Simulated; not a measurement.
# Sc_Zn (+1) in a 54-atom cell of ZnS (F-43m)

Wanted: the geometry of Sc_Zn at charge +1 in ZnS (F-43m), and the states that it brings. We take a cell of 54 host atoms with 1 Zn taken out and 1 Sc put in.

Method: plane-wave PAW DFT, r2SCAN; relaxation and single points of a defect supercell at fixed charge in a uniform background.

## 1. The starting structure

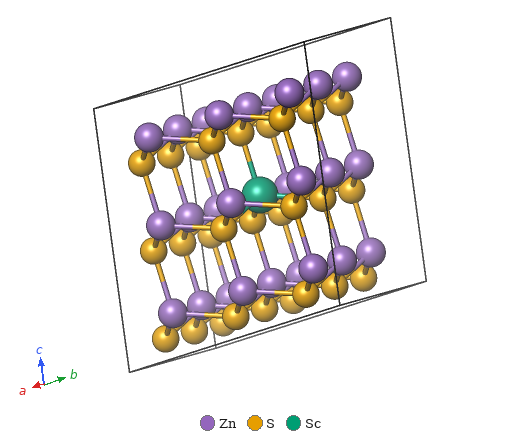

The cell as given, slightly off an axis (zinc purple, sulfur orange, scandium teal).

The cell holds 54 atoms: 26 Zn, 27 S and 1 Sc. Its edges and angles: a = 11.435 Å, b = 11.435 Å, c = 11.435 Å, α = 60.0°, β = 60.0°, γ = 60.0°. It derives from ZnS (space group F-43m). Nearest the centre at fractional (0.667, 0.333, 0.667): Sc47 at 0.00 Å, S22 at 2.33 Å, S40 at 2.33 Å, S24 at 2.33 Å, S28 at 2.33 Å, Zn43 at 3.81 Å, Zn35 at 3.81 Å, Zn11 at 3.81 Å. The cell carries charge +1.

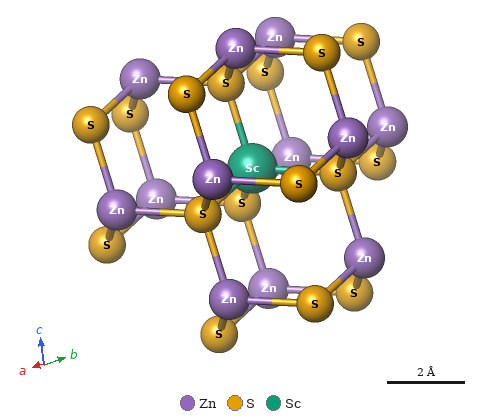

The atoms within 5 Å of the centre.

The host's dielectric constants go in as inputs: 6.09 for the electrons alone, 9.21 with the ions, computed on the host (DFPT, PBEsol, on the r2SCAN cell), and a cell off the functional's own equilibrium shifts the ionic part.

The cell's shortest repeat is 11.4 Å.

## 2. Geometry, r2SCAN

Each atom starts 0.05 Å or so off its site in a random direction: a symmetric start keeps its symmetry, and would miss off-centre moves and Jahn–Teller distortions. Forces are taken at one point at (¼, ¼, ¼). The cell holds 1 electron fewer than the neutral one, with a uniform background that keeps it neutral on the whole.

The input, qp1.relax/input.yaml:

```yaml
crystal:
  lattice:
    - [0.0, 8.08548368, 8.08548368]
    - [8.08548368, 0.0, 8.08548368]
    - [8.08548368, 8.08548368, 0.0]
  atoms:
    - { symbol: Zn, position: [0.0, 0.0, 0.0] }
    - { symbol: S, position: [0.25, 0.25, 0.25] }
    - { symbol: Zn, position: [0.0, 0.0, 0.33333333] }
    - { symbol: S, position: [0.25, 0.25, 0.58333333] }
    - { symbol: Zn, position: [0.0, 0.0, 0.66666667] }
    - { symbol: S, position: [0.25, 0.25, 0.91666667] }
    - { symbol: Zn, position: [0.0, 0.33333333, 0.0] }
    - { symbol: S, position: [0.25, 0.58333333, 0.25] }
    - { symbol: Zn, position: [0.0, 0.33333333, 0.33333333] }
    - { symbol: S, position: [0.25, 0.58333333, 0.58333333] }
    - { symbol: Zn, position: [0.0, 0.33333333, 0.66666667] }
    - { symbol: S, position: [0.25, 0.58333333, 0.91666667] }
    - { symbol: Zn, position: [0.0, 0.66666667, 0.0] }
    - { symbol: S, position: [0.25, 0.91666667, 0.25] }
    - { symbol: Zn, position: [0.0, 0.66666667, 0.33333333] }
    - { symbol: S, position: [0.25, 0.91666667, 0.58333333] }
    - { symbol: Zn, position: [0.0, 0.66666667, 0.66666667] }
    - { symbol: S, position: [0.25, 0.91666667, 0.91666667] }
    - { symbol: Zn, position: [0.33333333, 0.0, 0.0] }
    - { symbol: S, position: [0.58333333, 0.25, 0.25] }
    - { symbol: Zn, position: [0.33333333, 0.0, 0.33333333] }
    - { symbol: S, position: [0.58333333, 0.25, 0.58333333] }
    - { symbol: Zn, position: [0.33333333, 0.0, 0.66666667] }
    - { symbol: S, position: [0.58333333, 0.25, 0.91666667] }
    - { symbol: Zn, position: [0.33333333, 0.33333333, 0.0] }
    - { symbol: S, position: [0.58333333, 0.58333333, 0.25] }
    - { symbol: Zn, position: [0.33333333, 0.33333333, 0.33333333] }
    - { symbol: S, position: [0.58333333, 0.58333333, 0.58333333] }
    - { symbol: Zn, position: [0.33333333, 0.33333333, 0.66666667] }
    - { symbol: S, position: [0.58333333, 0.58333333, 0.91666667] }
    - { symbol: Zn, position: [0.33333333, 0.66666667, 0.0] }
    - { symbol: S, position: [0.58333333, 0.91666667, 0.25] }
    - { symbol: Zn, position: [0.33333333, 0.66666667, 0.33333333] }
    - { symbol: S, position: [0.58333333, 0.91666667, 0.58333333] }
    - { symbol: Zn, position: [0.33333333, 0.66666667, 0.66666667] }
    - { symbol: S, position: [0.58333333, 0.91666667, 0.91666667] }
    - { symbol: Zn, position: [0.66666667, 0.0, 0.0] }
    - { symbol: S, position: [0.91666667, 0.25, 0.25] }
    - { symbol: Zn, position: [0.66666667, 0.0, 0.33333333] }
    - { symbol: S, position: [0.91666667, 0.25, 0.58333333] }
    - { symbol: Zn, position: [0.66666667, 0.0, 0.66666667] }
    - { symbol: S, position: [0.91666667, 0.25, 0.91666667] }
    - { symbol: Zn, position: [0.66666667, 0.33333333, 0.0] }
    - { symbol: S, position: [0.91666667, 0.58333333, 0.25] }
    - { symbol: Zn, position: [0.66666667, 0.33333333, 0.33333333] }
    - { symbol: S, position: [0.91666667, 0.58333333, 0.58333333] }
    - { symbol: Sc, position: [0.66666667, 0.33333333, 0.66666667] }
    - { symbol: S, position: [0.91666667, 0.58333333, 0.91666667] }
    - { symbol: Zn, position: [0.66666667, 0.66666667, 0.0] }
    - { symbol: S, position: [0.91666667, 0.91666667, 0.25] }
    - { symbol: Zn, position: [0.66666667, 0.66666667, 0.33333333] }
    - { symbol: S, position: [0.91666667, 0.91666667, 0.58333333] }
    - { symbol: Zn, position: [0.66666667, 0.66666667, 0.66666667] }
    - { symbol: S, position: [0.91666667, 0.91666667, 0.91666667] }
  host:
    repeats: [3, 3, 3]
    atoms:
      - { symbol: Zn, position: [0.0, 0.0, 0.0] }
      - { symbol: S, position: [0.75, 0.75, 0.75] }
total_charge: 1
basis:
  ecutwfc: 500
  xc_grid: 2
hamiltonian:
  xc: r2scan
  pseudopotentials: { kind: paw, paw: { folder: soft_1 } }
kpoints:
  mp_grid: { grid: [1, 1, 1], shift: [0.25, 0.25, 0.25] }
scf:
  occupations: { method: fixed }
  max_iter: 80
output:
  forces: true
  charged_corrections:
    epsilon: 6.09
    static_epsilon: 9.21
    defect_position: [0.666667, 0.333333, 0.666667]
relax:
  f_tol: 0.02
  max_steps: 80
  random_displacement: { amplitude: 0.05, seed: 8389 }
checkpoint:
  write: "../qp1.relax.run"
  compress: false
  write_wavefunctions: true
  write_every: 100000
```

The run is started by

```console
$ dft run input.yaml --threads 4 --pin off --max-ram 15073MiB --backend cpu --events-out ev --progress --plain --runs-dir out
```

Numbers of over 12 decimals in the logs are rounded to 6 here.

Log:

```text
[... repeated set-up lines and file paths are left out, and long positions are rounded to six places ...]
Engine: dft, aarch64-unknown-linux-gnu
Pseudopotentials: kind: paw
Pseudopotential: Zn, paw, valence charge 12, recommended cutoff 500 eV (meta_gga), soft_1/Zn.paw
Pseudopotential: S, paw, valence charge 6, recommended cutoff 500 eV (meta_gga), soft_1/S.paw
Pseudopotential: Sc, paw, valence charge 11, recommended cutoff 500 eV (meta_gga), soft_1/Sc.paw
Functional definition: r2SCAN
  parameter k0 = 0.174
  parameter k1 = 0.065
  parameter a1 = 4.9479
  exchange = r2scan_x(k0 = k0, k1 = k1, a1 = a1)
  correlation = r2scan_c
Crystal: 54 atoms, lattice volume = 1057.178 Å³
Basis set: ecut = 500 eV, 26813 PW (Γ), exchange–correlation on 180×180×180 points (8 copies of the dense FFT grid, shifted against one another)
Bands: 296, of which v1, the nominal top of the filled ones, is band 242 counted from 1 (241 counted from 0)
Symmetry: 1 space group operations
k-points: 1
Non-local potential: Zn, projectors of the file, l = 0: 2, l = 1: 2, l = 2: 3, l = 3: 1
Non-local potential: S, projectors of the file, l = 0: 2, l = 1: 2, l = 2: 1
Non-local potential: Sc, projectors of the file, l = 0: 3, l = 1: 2, l = 2: 3, l = 3: 1
PAW form: soft (Blöchl's): semilocal exchange-correlation on the pseudo side does not see the compensation charge
PAW frozen core: Zn, regenerated for the run's functional (the file was generated under x = pbe(κ = 0.804, μ = 0.219515), c = pbe(β = 0.066725))
PAW frozen core: S, regenerated for the run's functional (the file was generated under x = pbe(κ = 0.804, μ = 0.219515), c = pbe(β = 0.066725))
PAW frozen core: Sc, regenerated for the run's functional (the file was generated under x = pbe(κ = 0.804, μ = 0.219515), c = pbe(β = 0.066725))
PAW one-centre angular grid: Zn, 590 points (default); XC on 160 Gauss nodes
PAW one-centre angular grid: S, 302 points (default); XC on 160 Gauss nodes
PAW one-centre angular grid: Sc, 590 points (default); XC on 224 Gauss nodes
Initial density: superposition of atomic densities (chi_scale 0.1, normalization cell, long waves kept (reshape's long-wave potential 0.06 eV rms))
Initial wavefunctions: pseudopotential atomic-orbital guess
Functional: x = r2scan, c = r2scan; τ floored in thin density (d = 2e-4 eV/Å³)
SCF iter   1: F=—  HF=-113127.740048 eV  |F-HF|=—  |Δ(HF+E_count)|=         —  Δρ=6.14e-2  dr2=2.64e1  dr2_τ=5.19e-1  ethr=3.10e-3  ⟨swp⟩=5.0  Hψ=1073  notcnv=0  defer=52
preconditioner: auto → Resta (q_TF=auto, 2.395 Å⁻¹)  ε∞=5.7  [insulator: Δε(μ)=1.530 eV  Ē_g=11.554 eV  n_scr=258 (ndim 8)  ℏωp=24.9 eV  f_vac=0.000  ε∞_Penn≈5.7]
SCF iter   2: F=—  HF=-113123.703792 eV  |F-HF|=—  |Δ(HF+E_count)|=    4.04e0  Δρ=1.98e-2  dr2=3.71e0  dr2_τ=1.09e-1  ethr=3.10e-3  ⟨swp⟩=4.0  Hψ=578  notcnv=0  defer=48
SCF iter   3: F=—  HF=-113123.699954 eV  |F-HF|=—  |Δ(HF+E_count)|=   3.84e-3  Δρ=1.35e-2  dr2=1.46e0  dr2_τ=1.66e-2  ethr=7.67e-4  ⟨swp⟩=2.0  Hψ=540  notcnv=0  defer=48
SCF iter   4: F=—  HF=-113123.756992 eV  |F-HF|=—  |Δ(HF+E_count)|=   5.70e-2  Δρ=5.35e-3  dr2=2.00e-1  dr2_τ=5.50e-3  ethr=3.02e-4  ⟨swp⟩=2.0  Hψ=487  notcnv=0  defer=52
SCF iter   5: F=—  HF=-113123.759994 eV  |F-HF|=—  |Δ(HF+E_count)|=   3.00e-3  Δρ=1.52e-3  dr2=3.32e-2  dr2_τ=1.78e-3  ethr=4.12e-5  ⟨swp⟩=4.0  Hψ=571  notcnv=0  defer=52
SCF iter   6: F=—  HF=-113123.762192 eV  |F-HF|=—  |Δ(HF+E_count)|=   2.20e-3  Δρ=5.07e-4  dr2=2.97e-3  dr2_τ=7.33e-5  ethr=6.86e-6  ⟨swp⟩=3.0  Hψ=493  notcnv=0  defer=52
SCF iter   7: F=—  HF=-113123.763397 eV  |F-HF|=—  |Δ(HF+E_count)|=   1.20e-3  Δρ=2.63e-4  dr2=5.37e-4  dr2_τ=6.66e-6  ethr=6.14e-7  ⟨swp⟩=3.0  Hψ=494  notcnv=0  defer=52
SCF iter   8: F=—  HF=-113123.763489 eV  |F-HF|=—  |Δ(HF+E_count)|=   9.25e-5  Δρ=2.46e-4  dr2=3.30e-4  dr2_τ=3.79e-6  ethr=1.11e-7  ⟨swp⟩=2.0  Hψ=507  notcnv=0  defer=52
SCF iter   9: F=—  HF=-113123.763309 eV  |F-HF|=—  |Δ(HF+E_count)|=   1.80e-4  Δρ=5.03e-5  dr2=1.32e-5  dr2_τ=1.60e-7  ethr=6.81e-8  ⟨swp⟩=2.0  Hψ=459  notcnv=0  defer=52
SCF iter  10: F=-113123.763315 eV  HF=-113123.763314 eV  |F-HF|=6.45e-8  |Δ(HF+E_count)|=   5.73e-6  Δρ=6.72e-6  dr2=3.25e-7  dr2_τ=2.17e-8  ethr=2.07e-9  ⟨swp⟩=5.0  Hψ=1083  notcnv=0
SCF 1 converged in 10 iterations: F = -113123.763315 eV  dr2 = 3.25e-7
  greatest PAW one-centre occupation: 0.998 electrons in one spin orbital (limit 2), on the Sc atom at site 46 (counted from 0), in its partial waves of l = 0
relax step   1: F+E_penalty+E_count = -113123.76331453 eV  Δ(F+E_penalty+E_count) = +0.000e0 eV  max|allowed force component| = 1.239e0 eV/Å  Δτ_max = 0.0000 Å  (10 SCF iters, dr2 threshold 1.00e-5 eV, accepted)
[... the SCF cycles and remarks between the steps are left out from here to the last step ...]
relax step   2: F+E_penalty+E_count = -113124.48295943 eV  Δ(F+E_penalty+E_count) = -7.196e-1 eV  max|allowed force component| = 3.555e-1 eV/Å  Δτ_max = 0.1143 Å  (6 SCF iters, dr2 threshold 9.59e-5 eV, accepted)
relax step   3: F+E_penalty+E_count = -113124.62443304 eV  Δ(F+E_penalty+E_count) = -1.415e-1 eV  max|allowed force component| = 5.546e-2 eV/Å  Δτ_max = 0.0660 Å  (7 SCF iters, dr2 threshold 7.90e-6 eV, accepted)
SCF iter   1: F=—  HF=-113124.618559 eV  |F-HF|=—  |Δ(HF+E_count)|=         —  Δρ=6.81e-4  dr2=4.26e-3  dr2_τ=9.82e-3  ethr=9.14e-6  ⟨swp⟩=5.0  Hψ=707  notcnv=0  defer=52
SCF iter   2: F=—  HF=-113124.627429 eV  |F-HF|=—  |Δ(HF+E_count)|=   8.87e-3  Δρ=3.49e-4  dr2=6.76e-4  dr2_τ=2.43e-5  ethr=8.80e-7  ⟨swp⟩=2.0  Hψ=566  notcnv=0  defer=52
SCF iter   3: F=—  HF=-113124.627507 eV  |F-HF|=—  |Δ(HF+E_count)|=   7.87e-5  Δρ=1.20e-4  dr2=1.28e-4  dr2_τ=2.69e-6  ethr=1.40e-7  ⟨swp⟩=3.0  Hψ=556  notcnv=0  defer=52
SCF iter   4: F=—  HF=-113124.627540 eV  |F-HF|=—  |Δ(HF+E_count)|=   3.26e-5  Δρ=6.11e-5  dr2=2.84e-5  dr2_τ=2.68e-7  ethr=2.64e-8  ⟨swp⟩=2.0  Hψ=459  notcnv=0  defer=48
SCF iter   5: F=—  HF=-113124.628180 eV  |F-HF|=—  |Δ(HF+E_count)|=   6.40e-4  Δρ=1.82e-5  dr2=6.40e-6  dr2_τ=7.04e-8  ethr=5.87e-9  ⟨swp⟩=2.0  Hψ=459  notcnv=0  defer=48
SCF iter   6: F=—  HF=-113124.628180 eV  |F-HF|=—  |Δ(HF+E_count)|=   4.55e-7  Δρ=4.53e-6  dr2=3.07e-7  dr2_τ=6.40e-9  ethr=1.32e-9  ⟨swp⟩=2.0  Hψ=482  notcnv=0  defer=48
SCF iter   7: F=-113124.628180 eV  HF=-113124.628180 eV  |F-HF|=2.09e-8  |Δ(HF+E_count)|=   8.62e-8  Δρ=1.83e-6  dr2=3.63e-8  dr2_τ=1.47e-9  ethr=2.07e-11  ⟨swp⟩=5.0  Hψ=1180  notcnv=0
SCF 4 converged in 7 iterations: F = -113124.628180 eV  dr2 = 3.63e-8
relax step   4: F+E_penalty+E_count = -113124.62817957 eV  Δ(F+E_penalty+E_count) = -3.747e-3 eV  max|allowed force component| = 1.225e-2 eV/Å  Δτ_max = 0.0104 Å  (7 SCF iters, accepted)
NSCF: frozen V_eff on 1 k-points
the band table was solved once a step of the walk had ended and its energy, with any forces and stress, was formed, with the checks that follow a solve (1322 applications of the Hamiltonian). They found nothing against the state; [...]
iter 1 solved again at ethr=7.46e-12 eV; its pass at ethr=3.10e-3 eV (dr2=3.61e-8 eV) is discarded
SCF iter   1: F=—  HF=-113124.628180 eV  |F-HF|=—  |Δ(HF+E_count)|=         —  Δρ=1.83e-6  dr2=3.63e-8  dr2_τ=1.46e-9  ethr=7.46e-12  ⟨swp⟩=1.0  Hψ=824  notcnv=0
SCF iter   2: F=-113124.628180 eV  HF=-113124.628180 eV  |F-HF|=9.60e-10  |Δ(HF+E_count)|=   2.72e-9  Δρ=9.73e-7  dr2=1.19e-8  dr2_τ=1.82e-10  ethr=7.46e-12  ⟨swp⟩=4.0  Hψ=825  notcnv=0
SCF 5 converged in 2 iterations: F = -113124.628180 eV  dr2 = 1.19e-8
NSCF: frozen V_eff on 1 k-points
the band table was solved once a step of the walk had ended and its energy, with any forces and stress, was formed, with the checks that follow a solve (911 applications of the Hamiltonian). They found nothing against the state; [...]
SCF converged after 2 iterations
Free energy (F): -113124.628180 eV
Harris-Foulkes:  -113124.628180 eV  (|F-HF|=9.60e-10)
Internal energy: -113124.628180 eV  (E = F + TS)
E sigma→0 (E₀):  -113124.628180 eV
Fermi energy:    5.617764 eV
--- Per-component energies (eV) ---
  E_band       = -207.955589
  E_kinetic    = 6864.057099
  E_local      = -60129.601879  (includes V_loc(G=0)·N_el)
  E_nonlocal   = 22551.484611
  E_hartree    = 22981.421807
  E_xc         = -4164.670470
  E_vxc        = -3850.222326  (∫ρ·V_xc dr)
  E_paw        = -67482.436804  (= ΣΔE_a)
  E_vpaw       = -11794.860918  (= ΣTr[D̂ρ^β])
  E_aug_tail   = 0.001837  (compensation charges beyond the density's cutoff)
  E_vtau       = 188.347391  (kinetic-family band-sum trace: ∫τ·v_τ [+ j·A + Jᵃ·Aᵃ] dr)
  E_ewald      = -33736.934150
  E_core_change = -7.950231  (= ΣΔE_core)
  E_smearing   = -0.000000  (= −TS)
  E_closure    = -0.000000  (closes the sum)
  E_deformation_potential = 12.082321  (in the stress; not in F)
  Σ components = -113124.628180   (vs F -113124.628180, Δ=0.00e0)
--- Forces (eV/Å), atoms counted from 1 ---
  atom   1  Zn     0.00131624     0.00405109    -0.00326732
  atom   2  S     -0.00607054    -0.00138882     0.00303607
  [... 8 atoms left out ...]
  atom  11  Zn    -0.00712386     0.00185059    -0.00349330
  [... 10 atoms left out ...]
  atom  22  S      0.00523374    -0.00001642     0.00227727
  [... 1 atom left out ...]
  atom  24  S     -0.00085418    -0.00437796     0.00275865
  atom  25  Zn    -0.00069442     0.00647502    -0.00299564
  [... 2 atoms left out ...]
  atom  28  S     -0.00086879    -0.00153011    -0.00008914
  [... 6 atoms left out ...]
  atom  35  Zn    -0.00363578     0.00310401    -0.00248359
  [... 4 atoms left out ...]
  atom  40  S     -0.00173961    -0.00472658     0.00154145
  [... 2 atoms left out ...]
  atom  43  Zn     0.00133025     0.00597010    -0.00717267
  [... 3 atoms left out ...]
  atom  47  Sc     0.00749949     0.00728969     0.00214133
  [... 5 atoms left out ...]
  atom  53  Zn     0.00122360     0.00334953    -0.00178414
  [... 1 atom left out ...]
  max |Σ_I F_I| component: 1.40e-3 eV/Å
--- Charged-cell corrections in eV (Makov–Payne, q = +1.000 e, ε = 9.210) ---
  F (periodic)     = -113124.628180  (uncorrected; the corrections below are reported, never added to it)
  E_corr1          = +0.221642  (monopole, q²α_M/2εL)
  F Makov-Payne    = -113124.406537  (F + E_corr1; no measured alignment; for a localised charge, not one spread in a band: unchecked)
  no potential alignment in this run, which stands beside a crystal: run the host's input off dft write-host-input, and read the two finished runs by dft place-levels (neither reads a slab, a wire or a sheet, whose cell leaves a vacuum)
--- Band table (eV) ---
  k-point 0: bands = ["-45.4960", "-23.1897", "-23.1648", "-23.1647", [... 288 left out ...] "12.7811", "12.7826", "12.8012", "12.8030"]
--- Relaxed structure (4 steps of the walk, 4 accepted, 0 SCFs on fresh bases) ---
  F+E_penalty+E_count = -113124.62817957 eV   max|allowed force component| = 1.225e-2 eV/Å
  atoms:
    - { symbol: Zn, position: [0.000796, -0.002044, 0.000186] }
    - { symbol: S, position: [0.251091, 0.248493, 0.250573] }
    [... 8 atoms left out ...]
    - { symbol: Zn, position: [0.004347, 0.333605, 0.668066] }
    [... 10 atoms left out ...]
    - { symbol: S, position: [0.581596, 0.246990, 0.581320] }
    [... 1 atom left out ...]
    - { symbol: S, position: [0.579527, 0.244430, 0.928925] }
    - { symbol: Zn, position: [0.326359, 0.333829, 0.003029] }
    [... 2 atoms left out ...]
    - { symbol: S, position: [0.579415, 0.594591, 0.578858] }
    [... 6 atoms left out ...]
    - { symbol: Zn, position: [0.326221, 0.668988, 0.668066] }
    [... 4 atoms left out ...]
    - { symbol: S, position: [0.929441, 0.244513, 0.579007] }
    [... 2 atoms left out ...]
    - { symbol: Zn, position: [0.668519, 0.333654, 0.003694] }
    [... 3 atoms left out ...]
    - { symbol: Sc, position: [0.668927, 0.334060, 0.668349] }
    [... 5 atoms left out ...]
    - { symbol: Zn, position: [0.668409, 0.669706, 0.667693] }
    [... 1 atom left out ...]
```

Run time: 2.1 min. Hardware: 4 threads of Arm Neoverse V2, shared host; peak memory 2.9 GiB; 7.9 min of CPU time.

The steps of the relaxation:

```tsv
step	energy less that of the first step (eV)	largest force component (eV/Å)
1	0.0000	1.2390
2	-0.7196	0.3555
3	-0.8611	0.0555
4	-0.8649	0.0122
```

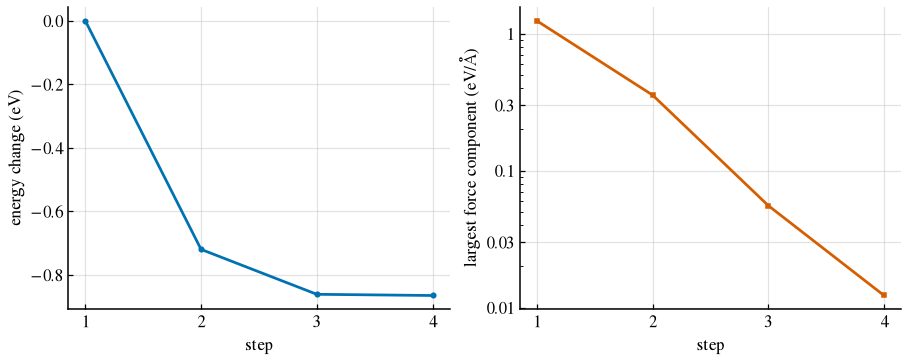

Energy and largest force along the relaxation.

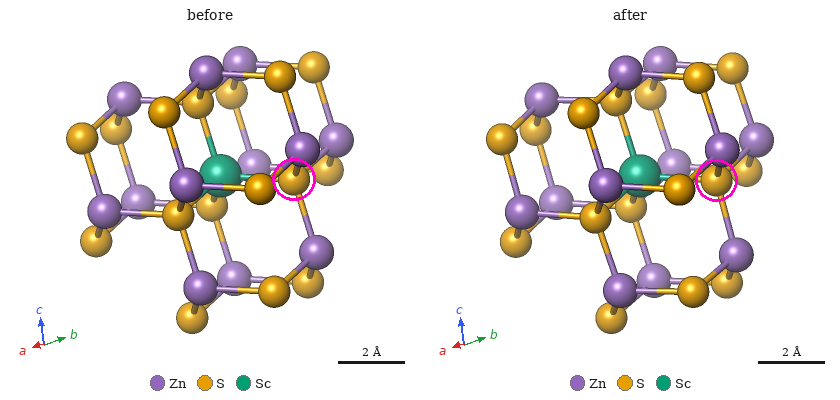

Before and after: the atoms that start within 5 Å of the centre. S28, which moves most, is ringed if it is among them.

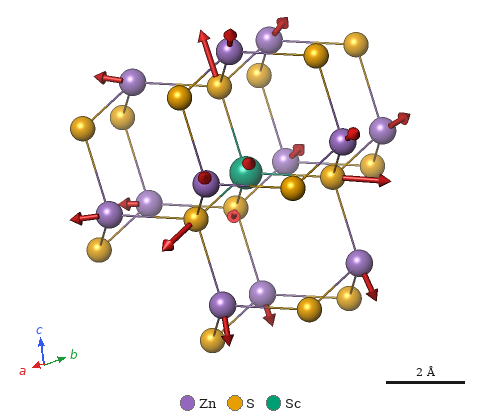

Displacements in the relaxation from the typed sites near the centre, exaggerated, the mean shift taken out; the longest in the cell stands for 0.12 Å.

The atoms that moved most (Å, from the sites as typed, ahead of the random displacement, the mean shift of all atoms taken out):

```tsv
atom	dx	dy	dz	length
S28	0.064	-0.071	0.064	0.116
S24	0.064	0.065	-0.071	0.115
S40	-0.070	0.065	0.064	0.115
Zn37	-0.036	0.039	-0.049	0.072
Zn35	0.040	-0.050	-0.034	0.072
Zn51	-0.035	-0.049	0.038	0.072
Zn9	-0.049	-0.035	0.038	0.071
Zn5	-0.050	0.035	-0.035	0.071
```

The largest force component ends at 0.0122 eV/Å, within the tolerance of 0.02 eV/Å. The energy fell by 0.86 eV, counted from the randomly displaced start.

Neighbours of Sc47 at the end:

```tsv
atom	distance (Å)
S40	2.433
S28	2.433
S24	2.433
S22	2.441
Zn43	3.830
Zn11	3.831
Zn53	3.831
Zn25	3.873
Zn5	3.873
Zn9	3.874
Zn51	3.874
Zn37	3.875
Zn35	3.875
Zn41	3.899
Zn45	3.900
Zn29	3.903
```

[end of part 1 of 2]

[Logs are printed without paths, hosts, clocks, repeated set-up lines and the standing remarks that a program may print on its own settings, such as how far it seeks lower states.]

[Hosts, paths, dates, database ids (printed as entryN), source tags and the programs' standing remarks are cut or masked in the printed files.]

[A defect's name tells the site on which it was built; relaxed atoms can leave that site.]

[For some hosts the program warned that the k-mesh of the response run may be too coarse for force constants and the static dielectric constant; such warnings are not shown here.]
